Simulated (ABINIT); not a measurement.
# Be₃N₂: electron bands

Be₃N₂ (space group R3m, No. 160), a = 2.840 Å and c = 14.599 Å. These bands were calculated in ABINIT with the LDA functional (a plane-wave cutoff of 1034 eV). Dots are the computed points. Zero is the top of the valence band.

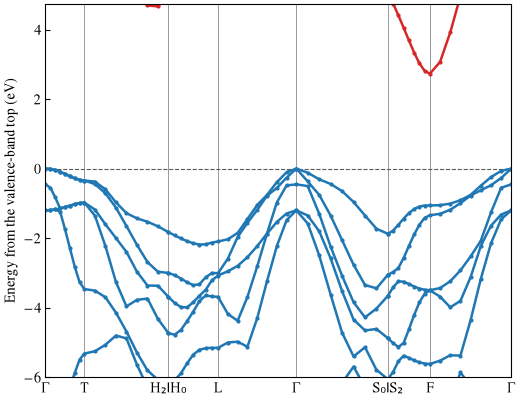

## Read from the plot

1. Where on the path is the highest filled state?
2. Where is the bottom of the conduction band?
3. Is the gap on this path direct, and how large is it?

## Answers

1. At Γ.
2. At F.
3. Indirect, 2.73 eV; the smallest vertical gap is 3.79 eV.

LDA as a rule gives too small a gap, so the measured one is probably larger. The run says nothing on whether this crystal structure is the stable one.

Measured cost of this study's runs, whether or not they are used above (ABINIT, LDA, Be3N2, 5 atoms, cutoff 38 Ha), all on 4 MPI ranks of Arm Neoverse N1, shared host:

| run | k-mesh | wall time |
| --- | --- | --- |
| SCF | 8×8×8 | 97 s |
| bands | – | 40 s |

Each time is that of one step. Some steps read the files of earlier runs, which need not all be listed here.
